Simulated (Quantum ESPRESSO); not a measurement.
## Optical response of AgI (Iodargyrite)

Aim: the dielectric function of AgI (Iodargyrite), and the optical constants that follow from it. The cell comes from an older database entry, whose edges can differ from later determinations, mostly by under a per cent.

Method: DFT, PBE, plane waves with norm-conserving potentials (PseudoDojo), scalar-relativistic, independent-particle optical response without local fields and without the non-local commutator, in Quantum ESPRESSO 7.5.

The database entry behind the starting cell is an old determination (1935), so it need not match the best structure at ambient conditions.

**1. Starting point**

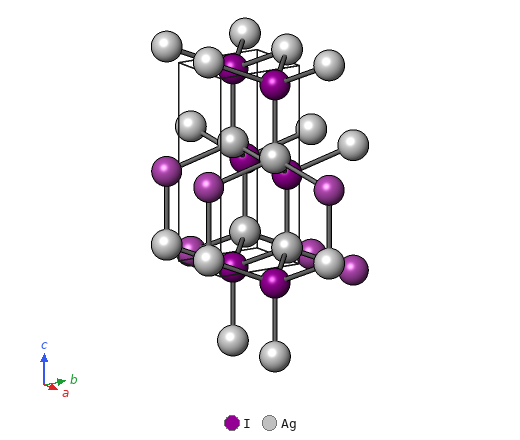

Start, viewed slightly off an axis; iodine purple, silver light grey. 2×1×1 cells are drawn. Some periodic images of atoms are drawn too.

**2. Ground state**

The self-consistent density comes first; it also tells whether there is a gap, which decides the occupations and the need for a Drude term.

This step: DFT, PBE, plane waves with norm-conserving potentials (PseudoDojo), scalar-relativistic, ground state (Quantum ESPRESSO 7.5).

File scf.in:

```
&control
  calculation = 'scf'
  prefix = 'x'
  outdir = './tmp'
  pseudo_dir = './'
  verbosity = 'high'
/
&system
  ibrav = 0
  nat = 4
  ntyp = 2
  ecutwfc = 90
  occupations = 'smearing'
  smearing = 'fd'
  degauss = 0.003675
  nbnd = 30
/
&electrons
  conv_thr = 1e-09
  electron_maxstep = 100
/
ATOMIC_SPECIES
  I 1.0 I.upf
  Ag 1.0 Ag.upf
CELL_PARAMETERS angstrom
  4.590000000017 0.000000000000 0.000000000000
  -2.295000000008 3.975056603385 0.000000000000
  0.000000000000 0.000000000000 7.520000000000
ATOMIC_POSITIONS crystal
  I 0.333333333333 0.666666666667 0.500000000000
  I 0.666666666667 0.333333333333 0.000000000000
  Ag 0.333333333333 0.666666666667 0.130000000000
  Ag 0.666666666667 0.333333333333 0.630000000000
K_POINTS automatic
  6 6 3 0 0 0
```

Started as:

```console
$ mpirun -n 4 pw.x -nk 4 -in scf.in
```

Output:

```text
for quantum simulation of materials; please cite

     using ibrav=0 with symmetry is DISCOURAGED, use correct ibrav instead

     G-vector sticks info
     --------------------
     sticks:   dense  smooth     PW     G-vecs:    dense   smooth      PW
     Sum        1879    1879    511               106831   106831   15579

     Using Slab Decomposition

     bravais-lattice index     =            0
     lattice parameter (alat)  =       8.6738  a.u.
     unit-cell volume          =     925.9136 (a.u.)^3
     number of atoms/cell      =            4
     number of atomic types    =            2
     number of electrons       =        52.00
     number of Kohn-Sham states=           30
     kinetic-energy cutoff     =      90.0000  Ry
     charge density cutoff     =     360.0000  Ry
     scf convergence threshold =      1.0E-09
     mixing beta               =       0.7000
     number of iterations used =            8  plain     mixing
     Exchange-correlation= PBE
                           (   1   4   3   4   0   0   0)

     celldm(1)=   8.673843  celldm(2)=   0.000000  celldm(3)=   0.000000
     celldm(4)=   0.000000  celldm(5)=   0.000000  celldm(6)=   0.000000

     crystal axes: (cart. coord. in units of alat)
               a(1) = (   1.000000   0.000000   0.000000 )
               a(2) = (  -0.500000   0.866025   0.000000 )
               a(3) = (   0.000000   0.000000   1.638344 )

     reciprocal axes: (cart. coord. in units 2 pi/alat)
               b(1) = (  1.000000  0.577350 -0.000000 )
               b(2) = (  0.000000  1.154701  0.000000 )
               b(3) = (  0.000000 -0.000000  0.610372 )

     ./I.upf
     Pseudo is Norm-conserving + core correction, Zval =  7.0
     Generated using ONCVPSP code by D. R. Hamann
     Using radial grid of 1196 points,  6 beta functions with:
                l(1) =   0
                l(2) =   0
                l(3) =   1
                l(4) =   1
                l(5) =   2
                l(6) =   2

     ./Ag.upf
     Pseudo is Norm-conserving + core correction, Zval = 19.0
     Generated using ONCVPSP code by D. R. Hamann
     Using radial grid of 1538 points,  6 beta functions with:
                l(1) =   0
                l(2) =   0
                l(3) =   1
                l(4) =   1
                l(5) =   2
                l(6) =   2

     atomic species   valence    mass     pseudopotential
     I                 7.00     1.00000     I ( 1.00)
     Ag               19.00     1.00000     Ag( 1.00)

     12 Sym. Ops. (no inversion) found ( 6 have fractional translation)

                                    s                        frac. trans.

     [... symmetry matrices left out ...]
   Cartesian axes

     site n.     atom                  positions (alat units)
         1        I      tau(   1) = (  -0.0000000   0.5773503   0.8191721  )
         2        I      tau(   2) = (   0.5000000   0.2886751   0.0000000  )
         3        Ag     tau(   3) = (  -0.0000000   0.5773503   0.2129847  )
         4        Ag     tau(   4) = (   0.5000000   0.2886751   1.0321569  )

   Crystallographic axes

     site n.     atom                  positions (cryst. coord.)
         1        I      tau(   1) = (  0.3333333  0.6666667  0.5000000  )
         2        I      tau(   2) = (  0.6666667  0.3333333  0.0000000  )
         3        Ag     tau(   3) = (  0.3333333  0.6666667  0.1300000  )
         4        Ag     tau(   4) = (  0.6666667  0.3333333  0.6300000  )

     number of k points=    14  Fermi-Dirac smearing, width (Ry)=  0.0037
                       cart. coord. in units 2pi/alat
        k(    1) = (   0.0000000   0.0000000   0.0000000), wk =   0.0185185
        k(    2) = (   0.0000000   0.0000000   0.2034574), wk =   0.0370370
        k(    3) = (   0.0000000   0.1924501   0.0000000), wk =   0.1111111
        k(    4) = (   0.0000000   0.1924501   0.2034574), wk =   0.2222222
        k(    5) = (   0.0000000   0.3849002   0.0000000), wk =   0.1111111
        k(    6) = (   0.0000000   0.3849002   0.2034574), wk =   0.2222222
        k(    7) = (   0.0000000  -0.5773503   0.0000000), wk =   0.0555556
        k(    8) = (   0.0000000  -0.5773503   0.2034574), wk =   0.1111111
        k(    9) = (   0.1666667   0.2886751   0.0000000), wk =   0.1111111
        k(   10) = (   0.1666667   0.2886751   0.2034574), wk =   0.2222222
        k(   11) = (   0.1666667   0.4811252   0.0000000), wk =   0.2222222
        k(   12) = (   0.1666667   0.4811252   0.2034574), wk =   0.4444444
        k(   13) = (   0.3333333   0.5773503   0.0000000), wk =   0.0370370
        k(   14) = (   0.3333333   0.5773503   0.2034574), wk =   0.0740741

                       cryst. coord.
        k(    1) = (   0.0000000   0.0000000   0.0000000), wk =   0.0185185
        k(    2) = (   0.0000000   0.0000000   0.3333333), wk =   0.0370370
[...]
k(    7) = (   0.0000000  -0.5000000   0.0000000), wk =   0.0555556
        k(    8) = (   0.0000000  -0.5000000   0.3333333), wk =   0.1111111
        k(    9) = (   0.1666667   0.1666667   0.0000000), wk =   0.1111111
        k(   10) = (   0.1666667   0.1666667   0.3333333), wk =   0.2222222
        k(   11) = (   0.1666667   0.3333333   0.0000000), wk =   0.2222222
        k(   12) = (   0.1666667   0.3333333   0.3333333), wk =   0.4444444
        k(   13) = (   0.3333333   0.3333333   0.0000000), wk =   0.0370370
        k(   14) = (   0.3333333   0.3333333   0.3333333), wk =   0.0740741

     Dense  grid:   106831 G-vectors     FFT dimensions: (  54,  54,  90)

     Initial potential from superposition of free atoms

     starting charge      51.9989, renormalised to      52.0000
     Starting wfcs are   28 randomized atomic wfcs +    2 random wfcs

     Self-consistent Calculation

     iteration #  1     ecut=    90.00 Ry     beta= 0.70
     Davidson diagonalization with overlap

           122 MiB given to the printing process from OS
            95 MiB allocation reported by mallinfo(arena+hblkhd)
------------------
     ethr =  1.00E-02,  avg # of iterations =  5.1

     Threshold (ethr) on eigenvalues was too large:
     Diagonalizing with lowered threshold

     Davidson diagonalization with overlap

           147 MiB given to the printing process from OS
           106 MiB allocation reported by mallinfo(arena+hblkhd)
------------------
     ethr =  7.68E-05,  avg # of iterations =  5.9

     total energy              =    -671.87925381 Ry
     estimated scf accuracy    <       0.04604098 Ry

     iteration #  2     ecut=    90.00 Ry     beta= 0.70
     Davidson diagonalization with overlap

           160 MiB given to the printing process from OS
           136 MiB allocation reported by mallinfo(arena+hblkhd)
------------------
     ethr =  8.85E-05,  avg # of iterations =  2.0

     total energy              =    -671.89090746 Ry
     estimated scf accuracy    <       0.04495362 Ry

     iteration #  3     ecut=    90.00 Ry     beta= 0.70
     Davidson diagonalization with overlap

           163 MiB given to the printing process from OS
           139 MiB allocation reported by mallinfo(arena+hblkhd)
------------------
     ethr =  8.64E-05,  avg # of iterations =  2.0

     total energy              =    -671.90014611 Ry
     estimated scf accuracy    <       0.00030423 Ry

     iteration #  4     ecut=    90.00 Ry     beta= 0.70
     Davidson diagonalization with overlap

           167 MiB given to the printing process from OS
           142 MiB allocation reported by mallinfo(arena+hblkhd)
------------------
     ethr =  5.85E-07,  avg # of iterations =  4.1

     total energy              =    -671.90019800 Ry
     estimated scf accuracy    <       0.00004188 Ry

     iteration #  5     ecut=    90.00 Ry     beta= 0.70
     Davidson diagonalization with overlap

           170 MiB given to the printing process from OS
           146 MiB allocation reported by mallinfo(arena+hblkhd)
------------------
     ethr =  8.05E-08,  avg # of iterations =  2.0

     total energy              =    -671.90020148 Ry
     estimated scf accuracy    <       0.00000380 Ry

     iteration #  6     ecut=    90.00 Ry     beta= 0.70
     Davidson diagonalization with overlap

           173 MiB given to the printing process from OS
           149 MiB allocation reported by mallinfo(arena+hblkhd)
------------------
     ethr =  7.32E-09,  avg # of iterations =  2.1

     total energy              =    -671.90020292 Ry
     estimated scf accuracy    <       0.00000111 Ry

     iteration #  7     ecut=    90.00 Ry     beta= 0.70
     Davidson diagonalization with overlap

           176 MiB given to the printing process from OS
           152 MiB allocation reported by mallinfo(arena+hblkhd)
------------------
     ethr =  2.14E-09,  avg # of iterations =  2.0

     total energy              =    -671.90020323 Ry
     estimated scf accuracy    <       0.00000004 Ry

     iteration #  8     ecut=    90.00 Ry     beta= 0.70
     Davidson diagonalization with overlap

           180 MiB given to the printing process from OS
           155 MiB allocation reported by mallinfo(arena+hblkhd)
------------------
     ethr =  7.02E-11,  avg # of iterations =  2.0

     total energy              =    -671.90020323 Ry
     estimated scf accuracy    <          5.6E-09 Ry

     iteration #  9     ecut=    90.00 Ry     beta= 0.70
     Davidson diagonalization with overlap

           183 MiB given to the printing process from OS
           159 MiB allocation reported by mallinfo(arena+hblkhd)
------------------
     ethr =  1.08E-11,  avg # of iterations =  2.1

     End of self-consistent calculation

          k = 0.0000 0.0000 0.0000 ( 13309 PWs)   bands (ev):

   -84.9657 -84.9657 -48.4809 -48.4805 -48.4742 -48.4742 -48.4742 -48.4742
    -7.1954  -6.9014   1.3799   1.4397   1.4564   1.4564   1.6190   1.6190
     2.5151   2.5151   2.6058   2.6058   2.6894   4.8608   4.8608   5.5715
     5.6060   5.6060   6.9808   8.3028  11.4026  11.4026

     occupation numbers
     1.0000   1.0000   1.0000   1.0000   1.0000   1.0000   1.0000   1.0000
     1.0000   1.0000   1.0000   1.0000   1.0000   1.0000   1.0000   1.0000
     1.0000   1.0000   1.0000   1.0000   1.0000   1.0000   1.0000   1.0000
     1.0000   1.0000   0.0000   0.0000   0.0000   0.0000

          k = 0.0000 0.0000 0.2035 ( 13309 PWs)   bands (ev):

   -84.9657 -84.9657 -48.4808 -48.4806 -48.4742 -48.4742 -48.4742 -48.4742
    -7.1245  -6.9776   1.3222   1.3247   1.4888   1.4888   1.5691   1.5691
     2.5440   2.5440   2.5903   2.5903   3.3252   4.5791   5.0385   5.0385
     5.4103   5.4103   7.9345   8.3629  11.1093  11.5320

     occupation numbers
     1.0000   1.0000   1.0000   1.0000   1.0000   1.0000   1.0000   1.0000
     1.0000   1.0000   1.0000   1.0000   1.0000   1.0000   1.0000   1.0000
     1.0000   1.0000   1.0000   1.0000   1.0000   1.0000   1.0000   1.0000
     1.0000   1.0000   0.0000   0.0000   0.0000   0.0000

     [... further k points left out ...]

     the Fermi energy is     6.3202 ev

!    total energy              =    -671.90020323 Ry
     estimated scf accuracy    <          6.7E-10 Ry
     smearing contrib. (-TS)   =      -0.00000000 Ry
     internal energy E=F+TS    =    -671.90020322 Ry

     The total energy is F=E-TS. E is the sum of the following terms:
     one-electron contribution =    -472.52767809 Ry
     hartree contribution      =     249.83484329 Ry
     xc contribution           =    -108.63525861 Ry
     ewald contribution        =    -340.57210981 Ry

     convergence has been achieved in   9 iterations

     XML data file, charge density, pseudopotentials, collected wavefunctions

                                        0.00s GPU  (     182 calls)

=------------------------------------------------------------------------------=
   JOB DONE.
=------------------------------------------------------------------------------=
```

Wall time 35 s (4 MPI ranks of Arm Neoverse V1, shared host); peak memory 0.18 GiB; 2.3 min of CPU time.

Numbers from this step:

```
total energy           : -671.9 Ry
gap on the k-mesh      : 1.375 eV
direct gap on the mesh : 1.375 eV
```

There is a gap, 1.37 eV on this mesh (points off the mesh can give less), so no carriers' term is needed.

(Continued in part 2 of 3.)

[Machine, clock, banner and «Message from routine» lines are left out of the logs.]

[Logs are printed without paths, hosts, clocks, repeated set-up lines and the standing remarks that a program may print on its own settings, such as how far it seeks lower states.]

[Hosts, paths, dates, database ids (printed as entryN), source tags and the programs' standing remarks are cut or masked in the printed files.]
